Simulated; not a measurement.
# B₂H (quartet): correlated methods under varied settings at distance B1–H3 = 1.588 Å

What do other methods and options give for B₂H (quartet) at this geometry, and how long do they take?

Computed with an electronic-structure code, Gaussian basis. Level: the settings change from run to run.

24 further runs of the same task are left out: 2 for a known fault of the program, 17 that didn't finish, 5 set aside as unsound or not needed.

## (1) The system

The geometry derives from a PBE0/def2-TZVP stationary point (not a proven minimum). One bond is set to the value named and the two fragments are kept rigid.

3 atoms, charge 0, spin multiplicity 4.

Atoms are counted from 1 here; the program's logs count them from 0.

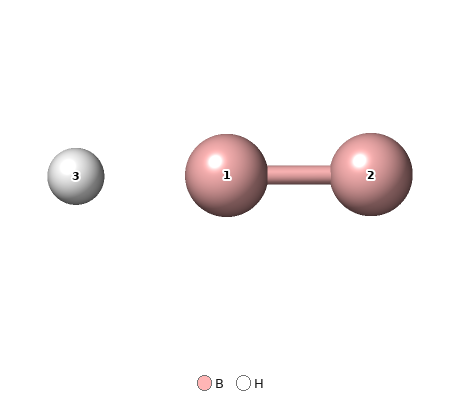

The structure; boron pink, hydrogen white; atoms are numbered from 1 in the order of the file.

## (2) MP2 on UHF/6-31G

Contents of in.yaml:

```yaml
crystal:
  periodic: [false, false, false]
  atoms:
    - {symbol: B, position_ang: [0.000000, 0.000000, -0.022524]}
    - {symbol: B, position_ang: [0.000000, 0.000000, -1.542951]}
    - {symbol: H, position_ang: [0.000000, 0.000000, 1.565476]}
basis:
  gaussian: {orbitals: 6-31G}
magnetization: {spin_polarized: true, initial_magnetization: 3}
correlation: {method: mp2, electrons: valence}
scf: {lower_state_search: light}
output: {forces: true}
```

The run is started by

```
$ dft run in.yaml --threads 1 --pin off --events-out ev --progress --plain --max-ram 2393MiB
```

The program printed:

```text
Functional definition: HF
  name "HF"
  cite "Fock, Z. Phys. 61, 126 (1930) doi:10.1007/BF01340294"
  parent pbe
  exchange = exact_x
  correlation = 0
284 factors; integrals over basis functions are off by at most 2.7e-4 eV
mean field evaluation 1: about -1351.4338 eV, gradient 8.0e0 eV
mean field evaluation 2: about -1351.4423 eV, gradient 8.0e0 eV
mean field evaluation 4: about -1353.1084 eV, gradient 1.6e0 eV
mean field evaluation 8: about -1353.2211 eV, gradient 2.1e-1 eV
mean field -1353.22466631 eV, -49.7300892383 hartree, gradient 2.5e-6 eV, S^2 3.782355; 0 other end points of the search recorded, 0 dependent functions left out
2 core orbitals not correlated: weight in the atoms' cores, before any rotation towards them, 1.000 or more for the frozen orbitals, at most 0.000 for the correlated occupied ones
reference -1353.22466631 eV, -49.7300892383 hartree; 5, 2 occupied and 13, 16 virtual orbitals, 284 factors
second order -1.86795744 eV of doubles, -0.00000000 eV of singles
the calculation of the forces begins
mean field evaluation 16: about -1353.2145 eV, gradient 6.8e-2 eV
Total energy: -1355.09262375 eV, -49.7987354080 hartree
Atom 0 at     0.000000     0.000000    -0.022524 Å, force     0.000000    -0.000000     5.207221 eV/Å
Atom 1 at     0.000000     0.000000    -1.542951 Å, force    -0.000000     0.000000    -0.841249 eV/Å
Atom 2 at     0.000000     0.000000     1.565476 Å, force     0.000000    -0.000000    -4.365971 eV/Å
Dipole moment:    -0.000000    -0.000000     0.050296 e Å
```

Wall time 0.43 s (1 thread of Intel Xeon at 2.50GHz, shared host).

From the report: ⟨S²⟩ of the determinant 3.782 (pure quartet: 3.75).

## (3) CCSD(T) on ROHF/6-31G

Contents of in.yaml:

```yaml
crystal:
  periodic: [false, false, false]
  atoms:
    - {symbol: B, position_ang: [0.000000, 0.000000, -0.022524]}
    - {symbol: B, position_ang: [0.000000, 0.000000, -1.542951]}
    - {symbol: H, position_ang: [0.000000, 0.000000, 1.565476]}
basis:
  gaussian: {orbitals: 6-31G}
magnetization: {spin_polarized: false, initial_magnetization: 3}
correlation: {method: ccsd_t, electrons: outside_noble_gas}
scf: {lower_state_search: full}
output: {forces: true}
```

The command is unchanged.

The program printed:

```text
Functional definition: HF
  name "HF"
  cite "Fock, Z. Phys. 61, 126 (1930) doi:10.1007/BF01340294"
  parent pbe
  exchange = exact_x
  correlation = 0
284 factors; integrals over basis functions are off by at most 2.7e-4 eV
mean field evaluation 1: about -1351.3286 eV, gradient 9.1e0 eV
mean field evaluation 2: about -1351.3349 eV, gradient 9.1e0 eV
mean field evaluation 4: about -1353.1151 eV, gradient 1.9e0 eV
mean field evaluation 8: about -1353.1552 eV, gradient 1.6e-1 eV
mean field evaluation 16: about -1353.1378 eV, gradient 5.2e-1 eV
mean field evaluation 32: about -1330.6264 eV, gradient 6.5e1 eV
mean field evaluation 64: about -1353.0385 eV, gradient 2.0e0 eV
mean field evaluation 96: about -1353.1556 eV, gradient 1.8e-6 eV
mean field -1353.15558777 eV, -49.7275506487 hartree, gradient 1.8e-6 eV, S^2 3.750000; 5 other end points of the search recorded, 0 dependent functions left out
2 core orbitals not correlated: weight in the atoms' cores, before any rotation towards them, 1.000 or more for the frozen orbitals, at most 0.000 for the correlated occupied ones
reference -1353.15558777 eV, -49.7275506487 hartree; 5, 2 occupied and 13, 16 virtual orbitals, 284 factors
second order -1.90283781 eV of doubles, -0.02265595 eV of singles
cycle   1  -2.34174230 eV  change   -4.2e-1 eV  update   6.5e-2
cycle   2  -2.57981082 eV  change   -2.4e-1 eV  update   3.2e-2
cycle   3  -2.60966285 eV  change   -3.0e-2 eV  update   1.1e-2
cycle   4  -2.61458503 eV  change   -4.9e-3 eV  update   4.0e-3
cycle   5  -2.61482991 eV  change   -2.4e-4 eV  update   1.5e-3
cycle   6  -2.61456067 eV  change    2.7e-4 eV  update   5.1e-4
cycle   7  -2.61489700 eV  change   -3.4e-4 eV  update   2.1e-4
cycle   8  -2.61484764 eV  change    4.9e-5 eV  update   7.8e-5
cycle   9  -2.61483354 eV  change    1.4e-5 eV  update   3.2e-5
cycle  10  -2.61484591 eV  change   -1.2e-5 eV  update   1.0e-5
cycle  11  -2.61484773 eV  change   -1.8e-6 eV  update   3.8e-6
cycle  12  -2.61484598 eV  change    1.8e-6 eV  update   1.7e-6
cycle  13  -2.61484519 eV  change    7.9e-7 eV  update   8.9e-7
perturbative correction -0.06950691 eV, -0.0025543318 hartree
the calculation of the forces begins
Total energy: -1355.83993987 eV, -49.8261987687 hartree
Atom 0 at     0.000000     0.000000    -0.022524 Å, force    -0.000000     0.000000     4.930475 eV/Å
Atom 1 at     0.000000     0.000000    -1.542951 Å, force    -0.000000    -0.000000    -1.159561 eV/Å
Atom 2 at     0.000000     0.000000     1.565476 Å, force     0.000000     0.000000    -3.770914 eV/Å
Dipole moment:     0.000000    -0.000000     0.040061 e Å
```

Wall time 1.1 s (1 thread of Intel Xeon at 2.50GHz, shared host).

From the report: correlation -2.6844 eV; T1 0.025; largest double amplitude 0.10.

## (4) BCCD on UHF/6-31G

Contents of in.yaml:

```yaml
crystal:
  periodic: [false, false, false]
  atoms:
    - {symbol: B, position_ang: [0.000000, 0.000000, -0.022524]}
    - {symbol: B, position_ang: [0.000000, 0.000000, -1.542951]}
    - {symbol: H, position_ang: [0.000000, 0.000000, 1.565476]}
basis:
  gaussian: {orbitals: 6-31G, point_charges: [{charge: -0.50, position_ang: [4.014, -0.879, -0.423]}]}
magnetization: {spin_polarized: true, initial_magnetization: 3}
correlation: {method: bccd, electrons: valence}
```

The command is unchanged.

The program printed:

```text
Functional definition: HF
  name "HF"
  cite "Fock, Z. Phys. 61, 126 (1930) doi:10.1007/BF01340294"
  parent pbe
  exchange = exact_x
  correlation = 0
284 factors; integrals over basis functions are off by at most 2.7e-4 eV
mean field evaluation 1: about -1351.4445 eV, gradient 8.0e0 eV
mean field evaluation 2: about -1351.4530 eV, gradient 8.0e0 eV
mean field evaluation 4: about -1353.1259 eV, gradient 1.6e0 eV
mean field evaluation 8: about -1353.2374 eV, gradient 2.1e-1 eV
mean field evaluation 16: about -1352.6670 eV, gradient 4.2e0 eV
mean field -1353.24084980 eV, -49.7306839706 hartree, gradient 2.5e-6 eV, S^2 3.781927; 0 other end points of the search recorded, 0 dependent functions left out
2 core orbitals not correlated: weight in the atoms' cores, before any rotation towards them, 1.000 or more for the frozen orbitals, at most 0.000 for the correlated occupied ones
reference -1353.24084980 eV, -49.7306839706 hartree; 5, 2 occupied and 13, 16 virtual orbitals, 284 factors
second order -1.86877870 eV of doubles, -0.00000000 eV of singles
cycle   1  -2.28084569 eV  change   -4.1e-1 eV  update   6.4e-2
cycle   2  -2.50355103 eV  change   -2.2e-1 eV  update   3.3e-2
cycle   3  -2.53873211 eV  change   -3.5e-2 eV  update   1.4e-2
cycle   4  -2.54289991 eV  change   -4.2e-3 eV  update   6.8e-3
cycle   5  -2.54340772 eV  change   -5.1e-4 eV  update   2.9e-3
cycle   6  -2.54259630 eV  change    8.1e-4 eV  update   7.7e-4
cycle   7  -2.54321092 eV  change   -6.1e-4 eV  update   3.1e-4
cycle   8  -2.54305951 eV  change    1.5e-4 eV  update   1.1e-4
cycle   9  -2.54303062 eV  change    2.9e-5 eV  update   4.4e-5
cycle  10  -2.54305525 eV  change   -2.5e-5 eV  update   1.5e-5
cycle  11  -2.54305605 eV  change   -8.0e-7 eV  update   6.3e-6
Total energy: -1355.78390586 eV, -49.8241395569 hartree
```

Run time: 0.54 s. Hardware: 1 thread of Intel Xeon at 2.50GHz, shared host.

From the report: ⟨S²⟩ of the determinant 3.782 (pure quartet: 3.75); correlation -2.5431 eV; largest double amplitude 0.10.

## (5) CCSDT(Q)/B/6-31G

Contents of in.yaml:

```yaml
crystal:
  periodic: [false, false, false]
  atoms:
    - {symbol: B, position_ang: [0.000000, 0.000000, -0.022524]}
    - {symbol: B, position_ang: [0.000000, 0.000000, -1.542951]}
    - {symbol: H, position_ang: [0.000000, 0.000000, 1.565476]}
basis:
  gaussian: {orbitals: 6-31G, point_charges: [{charge: 1.00, position_ang: [4.892, 0.251, 0.818]}]}
magnetization: {spin_polarized: false, initial_magnetization: 3}
hamiltonian: {xc: {name: r2SCAN}}
correlation: {method: ccsdt_q_b, electrons: valence, diis_vectors: 12}
accuracy: high
scf: {lower_state_search: light}
output: {forces: true}
```

The command is unchanged.

The program printed:

```text
Functional definition: r2SCAN
  name "r2SCAN"
  cite "Furness, Kaplan, Ning, Perdew & Sun, J. Phys. Chem. Lett. 11, 8208 (2020) doi:10.1021/acs.jpclett.0c02405"
  cite "Furness, Kaplan, Ning, Perdew & Sun, J. Phys. Chem. Lett. 11, 9248 (2020) doi:10.1021/acs.jpclett.0c03077"
  parent r2scan
  parameter k0 = 0.174
  parameter k1 = 0.065
  parameter a1 = 4.9479
  exchange = r2scan_x(k0 = k0, k1 = k1, a1 = a1)
  correlation = r2scan_c
457 factors; integrals over basis functions are off by at most 3.4e-9 eV
mean field evaluation 1: about -1360.5046 eV, gradient 7.7e0 eV
mean field evaluation 2: about -1360.4994 eV, gradient 7.7e0 eV
mean field evaluation 4: about -1360.8297 eV, gradient 2.2e0 eV
mean field evaluation 8: about -1360.8640 eV, gradient 5.1e-2 eV
mean field evaluation 16: about -1360.8640 eV, gradient 2.6e-6 eV
mean field -1360.86397837 eV, -50.0108287782 hartree, gradient 8.2e-8 eV, S^2 3.750000; 0 other end points of the search recorded, 0 dependent functions left out
2 core orbitals not correlated: weight in the atoms' cores, before any rotation towards them, 1.000 or more for the frozen orbitals, at most 0.000 for the correlated occupied ones
reference -1352.99837173 eV, -49.7217730657 hartree; 5, 2 occupied and 13, 16 virtual orbitals, 457 factors
second order -2.03057447 eV of doubles, -0.12852484 eV of singles
cycle   1  -2.53364606 eV  change   -3.8e-1 eV  update   6.4e-2
cycle   2  -2.81390350 eV  change   -2.8e-1 eV  update   3.2e-2
cycle   3  -2.84842701 eV  change   -3.5e-2 eV  update   1.2e-2
cycle   4  -2.85706594 eV  change   -8.6e-3 eV  update   6.1e-3
cycle   5  -2.85920175 eV  change   -2.1e-3 eV  update   2.7e-3
cycle   6  -2.85962697 eV  change   -4.3e-4 eV  update   1.4e-3
cycle   7  -2.86008789 eV  change   -4.6e-4 eV  update   6.0e-4
cycle   8  -2.86029107 eV  change   -2.0e-4 eV  update   2.6e-4
cycle   9  -2.86023805 eV  change    5.3e-5 eV  update   1.0e-4
cycle  10  -2.86022543 eV  change    1.3e-5 eV  update   3.6e-5
cycle  11  -2.86024818 eV  change   -2.3e-5 eV  update   1.4e-5
cycle  12  -2.86025368 eV  change   -5.5e-6 eV  update   6.3e-6
cycle  13  -2.86024858 eV  change    5.1e-6 eV  update   3.3e-6
cycle  14  -2.86024784 eV  change    7.3e-7 eV  update   1.9e-6
cycle  15  -2.86024832 eV  change   -4.7e-7 eV  update   1.1e-6
cycle  16  -2.86024854 eV  change   -2.2e-7 eV  update   5.1e-7
cycle  17  -2.86024847 eV  change    7.1e-8 eV  update   2.4e-7
cycle  18  -2.86024831 eV  change    1.6e-7 eV  update   9.8e-8
cycle  19  -2.86024832 eV  change   -8.6e-9 eV  update   4.1e-8
cycle  20  -2.86024828 eV  change    4.4e-8 eV  update   2.6e-8
cycle  21  -2.86024830 eV  change   -2.1e-8 eV  update   2.3e-8
cycle  22  -2.86024830 eV  change    1.8e-9 eV  update   1.1e-8
cycle  23  -2.86024830 eV  change   -7.6e-9 eV  update   4.6e-9
cycle  24  -2.86024831 eV  change   -2.5e-9 eV  update   2.0e-9
cycle  25  -2.86024831 eV  change  -7.2e-10 eV  update  8.4e-10
perturbative correction -0.00544817 eV, -0.0002002167 hartree
the calculation of the forces begins
mean field evaluation 32: about -1352.9854 eV, gradient 7.4e0 eV
Total energy: -1355.86406821 eV, -49.8270854690 hartree
Atom 0 at     0.000000     0.000000    -0.022524 Å, force    -0.005234    -0.000269     4.966043 eV/Å
Atom 1 at     0.000000     0.000000    -1.542951 Å, force     0.009083     0.000466    -1.246248 eV/Å
Atom 2 at     0.000000     0.000000     1.565476 Å, force     0.012921     0.000663    -3.718284 eV/Å
Dipole moment:    -0.073242    -0.003758    -0.018734 e Å
```

Run time: 21 s. Hardware: 1 thread of Intel Xeon at 2.50GHz, shared host.

From the report: correlation -2.8657 eV; T1 0.021; largest double amplitude 0.10. The orbitals are Kohn-Sham ones, so correlation energy and T1 don't compare with those on Hartree-Fock orbitals.

## (6) CCSDT on UHF/def2-mTZVP

Contents of in.yaml:

```yaml
crystal:
  periodic: [false, false, false]
  atoms:
    - {symbol: B, position_ang: [0.000000, 0.000000, -0.022524]}
    - {symbol: B, position_ang: [0.000000, 0.000000, -1.542951]}
    - {symbol: H, position_ang: [0.000000, 0.000000, 1.565476]}
basis:
  gaussian: {orbitals: def2-mTZVP}
magnetization: {spin_polarized: true, initial_magnetization: 3}
correlation: {method: ccsdt, electrons: outside_noble_gas}
scf: {lower_state_search: off}
output: {forces: true}
```

Launched as before.

The program printed:

```text
Functional definition: HF
  name "HF"
  cite "Fock, Z. Phys. 61, 126 (1930) doi:10.1007/BF01340294"
  parent pbe
  exchange = exact_x
  correlation = 0
these checks for a lower state are left out or cut short: starts, cluster_reference, orbital_swaps, neighbouring_geometries, increment
677 factors; integrals over basis functions are off by at most 1.9e-7 eV
mean field evaluation 1: about -1352.0637 eV, gradient 8.6e0 eV
mean field evaluation 2: about -1352.0847 eV, gradient 8.6e0 eV
mean field evaluation 4: about -1353.7777 eV, gradient 1.7e0 eV
mean field evaluation 8: about -1353.8929 eV, gradient 1.9e-1 eV
mean field evaluation 16: about -1353.8959 eV, gradient 2.0e-6 eV
mean field -1353.89592531 eV, -49.7547575517 hartree, gradient 2.0e-6 eV, S^2 3.773871; 0 other end points of the search recorded, 0 dependent functions left out
2 core orbitals not correlated: weight in the atoms' cores, before any rotation towards them, 1.000 or more for the frozen orbitals, at most 0.000 for the correlated occupied ones
reference -1353.89592531 eV, -49.7547575517 hartree; 5, 2 occupied and 34, 37 virtual orbitals, 677 factors
second order -2.73520887 eV of doubles, -0.00000000 eV of singles
cycle   1  -3.16867197 eV  change   -4.3e-1 eV  update   7.2e-2
cycle   2  -3.52741108 eV  change   -3.6e-1 eV  update   3.7e-2
cycle   3  -3.60015125 eV  change   -7.3e-2 eV  update   1.8e-2
cycle   4  -3.60938412 eV  change   -9.2e-3 eV  update   9.5e-3
cycle   5  -3.61674716 eV  change   -7.4e-3 eV  update   4.2e-3
cycle   6  -3.61828675 eV  change   -1.5e-3 eV  update   2.2e-3
cycle   7  -3.61780140 eV  change    4.9e-4 eV  update   9.2e-4
cycle   8  -3.61866990 eV  change   -8.7e-4 eV  update   4.4e-4
cycle   9  -3.61867419 eV  change   -4.3e-6 eV  update   1.9e-4
cycle  10  -3.61849275 eV  change    1.8e-4 eV  update   8.8e-5
cycle  11  -3.61854021 eV  change   -4.7e-5 eV  update   4.6e-5
cycle  12  -3.61855983 eV  change   -2.0e-5 eV  update   2.6e-5
cycle  13  -3.61858932 eV  change   -2.9e-5 eV  update   1.4e-5
cycle  14  -3.61859360 eV  change   -4.3e-6 eV  update   8.5e-6
cycle  15  -3.61858076 eV  change    1.3e-5 eV  update   4.2e-6
cycle  16  -3.61857902 eV  change    1.7e-6 eV  update   1.6e-6
cycle  17  -3.61857868 eV  change    3.5e-7 eV  update   7.9e-7
the calculation of the forces begins
Total energy: -1357.51450399 eV, -49.8877378653 hartree
Atom 0 at     0.000000     0.000000    -0.022524 Å, force     0.000000    -0.000000     3.996655 eV/Å
Atom 1 at     0.000000     0.000000    -1.542951 Å, force    -0.000000     0.000000    -0.087259 eV/Å
Atom 2 at     0.000000     0.000000     1.565476 Å, force     0.000000    -0.000000    -3.909396 eV/Å
Dipole moment:    -0.000000     0.000000     0.082979 e Å
Checks for a lower state left out: starts, cluster_reference, orbital_swaps, neighbouring_geometries, increment
```

Wall time 74 s (1 thread of Intel Xeon at 2.50GHz, shared host); peak memory 0.51 GiB.

From the report: ⟨S²⟩ of the determinant 3.774 (pure quartet: 3.75); correlation -3.6186 eV; T1 0.027; largest double amplitude 0.08.

## (7) All runs side by side

Where basis and cores are those of an earlier FCI/6-31G run (-1355.8708 eV), and the state is the same kind, the miss against it is given.

| level | correlated | functions | energy (eV) | from FCI (meV) | time |
| --- | --- | --- | --- | --- | --- |
| MP2 on UHF/6-31G | valence | 20 | -1355.0926 | 778.2 | 0.43 s |
| CCSD(T) on ROHF/6-31G | outside noble gas | 20 | -1355.8399 | 30.9 | 1.1 s |
| BCCD on UHF/6-31G (beside a point charge) | valence | 20 | -1355.7839 |  | 0.54 s |
| CCSDT(Q)/B/6-31G (beside a point charge, on r2SCAN orbitals) | valence | 20 | -1355.8641 |  | 21 s |
| CCSDT on UHF/def2-mTZVP | outside noble gas | 41 | -1357.5145 |  | 74 s |

## (8) What came out

```
quantity                          value
    runs                              5
quickest       MP2 on UHF/6-31G, 0.43 s
 slowest  CCSDT on UHF/def2-mTZVP, 74 s
```

**Reading.** Total energies in different bases, with other cores or another treatment of relativity can't be set against each other. CCSDT on UHF/def2-mTZVP took 172 times as long as MP2 on UHF/6-31G; the jobs differ in more than the method. Among the correlated runs with a miss given, it spans +31 to +778 meV.
